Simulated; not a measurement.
Run report: C₂H₃SSi (charge −1), single-point calculation

C₂H₃SSi, charge −1, computed with RKS PBE0-D4/def2-TZVPPD.

The geometry comes from this level: PBE0-D4/def2-TZVPD.

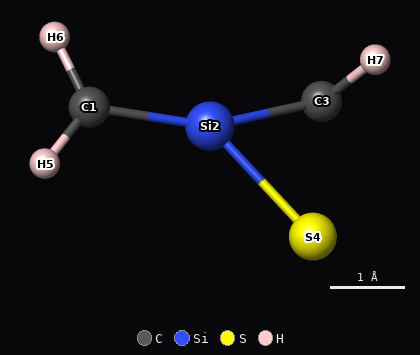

Figure 1. The input geometry (ball-and-stick view, seen at a tilt; atoms are numbered from 1 in the order of the input). Bond lengths as drawn: C–H 1.08 to 1.10 Å, C–Si 1.71 to 1.77 Å and S–Si 2.07 Å.

Input:
```yaml
crystal:
  periodic: [false, false, false]
  atoms:
    - {symbol: C, position_ang: [-0.815512, 1.087936, 0.369289]}
    - {symbol: Si, position_ang: [0.246708, -0.239255, 0.147440]}
    - {symbol: C, position_ang: [1.792840, -1.017251, -0.236380]}
    - {symbol: S, position_ang: [0.147104, -2.276171, -0.190689]}
    - {symbol: H, position_ang: [-1.892746, 0.967869, 0.369843]}
    - {symbol: H, position_ang: [-0.432174, 2.087949, 0.541420]}
    - {symbol: H, position_ang: [2.399150, -1.302358, 0.632567]}
basis:
  gaussian: {orbitals: "def2-TZVPPD.json"}
total_charge: -1
hamiltonian: {xc: pbe0, dispersion: d4}
output: {orbitals: {seedname: orbitals}}
```

Launch command:
```bash
dft run in.yaml --threads 2 --pin off --events-out ev --progress --plain --max-ram 4352MiB
```

Output:
```
Functional definition: PBE0
  name "PBE0"
  cite "Adamo & Barone, J. Chem. Phys. 110, 6158 (1999) doi:10.1063/1.478522"
  cite "Perdew, Burke & Ernzerhof, Phys. Rev. Lett. 77, 3865 (1996) doi:10.1103/PhysRevLett.77.3865"
  parent pbe
  parameter a = 0.25
  parameter kappa = 0.804
  parameter beta = 0.06672455060314922
  exchange = (1 - a)*pbe_x(kappa = kappa, mu = beta*pi^2/3) + a*exact_x
  correlation = pbe_c(beta = beta)
1203 factors; their error is unknown
mean field evaluation 1: about -20818.3970 eV, gradient 5.4e1 eV
mean field evaluation 2: about -20804.3470 eV, gradient 8.3e1 eV
mean field evaluation 4: about -20825.6434 eV, gradient 7.4e0 eV
mean field evaluation 8: about -20825.7903 eV, gradient 2.2e-1 eV
mean field evaluation 16: about -20825.8324 eV, gradient 3.1e-4 eV
mean field -20825.83243066 eV, -765.3352255706 hartree, gradient 4.4e-5 eV, S^2 0.000000; 0 other end points of the search recorded, 0 dependent functions left out
reference -20825.83247144 eV, -765.3352270691 hartree; 23, 23 occupied and 201, 201 virtual orbitals, 1203 factors
Total energy: -20826.01128957 eV, -765.3417985141 hartree
```

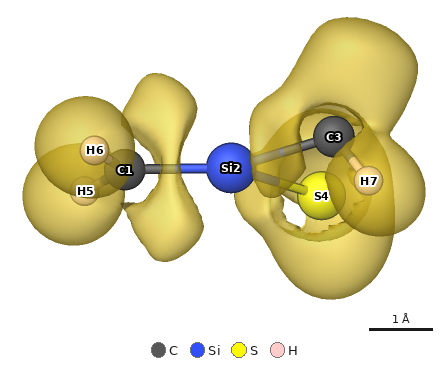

Figure 2. Isosurface of the electron localisation function at 0.8 (yellow), seen from the side. Core shells and regions of very low density are left out. Along the contacts the grid gives the following. C–Si (1.71 Å): the ELF peaks at about 0.90 between the atoms, as expected for localised, shared-pair bonding. Si–S (2.07 Å): the ELF peaks at about 0.80 between the atoms (a covalent bond).

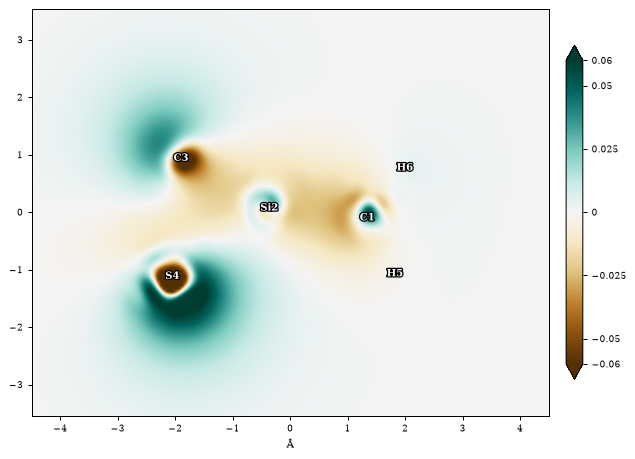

Figure 3. One frontier orbital on the plane of atoms H5, C1 and H6 (values in Å⁻³ᐟ²; the overall sign is arbitrary). The HOMO−1, at −1.50 eV. Its weight (Hirshfeld) is mainly on C1 (50 %), Si2 (25 %) and S4 (15 %).

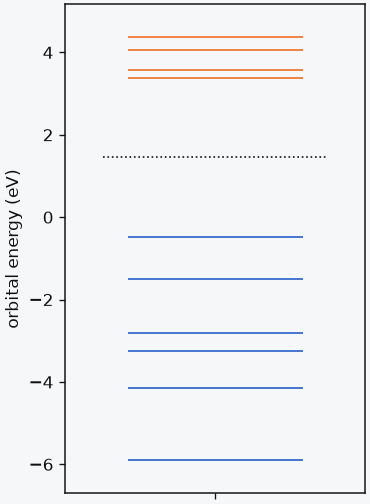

Figure 4. Orbital energies near the frontier; the dotted line parts filled from empty levels, and levels within 0.02 eV of each other stand side by side. Highest filled −0.48 eV, lowest empty 3.38 eV, 3.86 eV apart.

Summary:

```tsv
quantity	value
outcome	converged
total energy	−20826.0113 eV
mean-field energy	−20825.8325 eV
dispersion energy	−0.1788 eV
SCF solution under orbital rotations	stable
HOMO	−0.48 eV
LUMO	3.38 eV
hardware	2 threads of Intel Xeon, 15 GiB of memory available, shared host
wall time	2.8 s (CPU time 5.3 s)
peak memory	0.49 GiB
```
